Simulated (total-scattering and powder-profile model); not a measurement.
# CdSe₂: the same G(r) from short and from long data

CdSe₂, cubic, space group Pa3̄ (No. 205); a = 6.747 Å (computed by DFT). G(r) was computed from the structure for X-rays, with the data cut at Q = 8, 12 and 25 Å⁻¹.

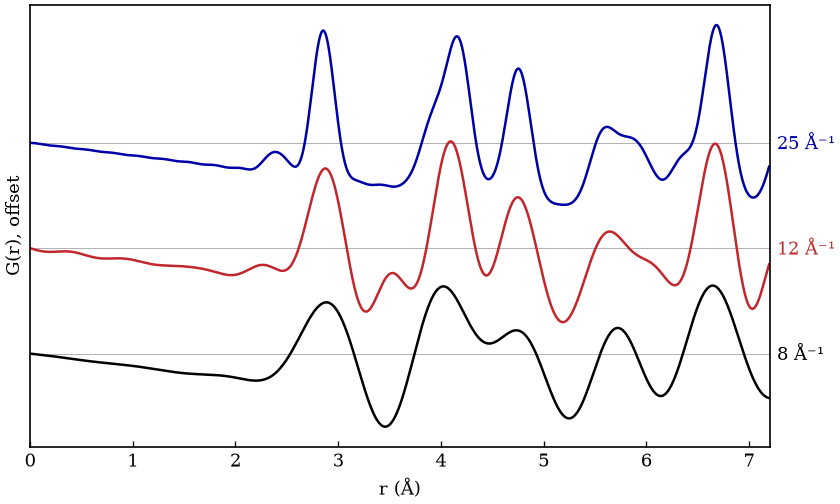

Two distances can be told apart only if they differ by about π/Q_max, which is 0.39 Å at 8 Å⁻¹ and 0.13 Å at 25 Å⁻¹. Thermal motion sets another limit: the pairs at the first distance alone give a peak about 0.24 Å wide, however far the data go. The cut also leaves ripples around every peak, with a period of about 2π/Q_max, 0.79 Å in the lowest curve. They are no distances, though they look like small peaks. The structure is taken as given: this run doesn't tell whether it is the form that the compound takes at room conditions.
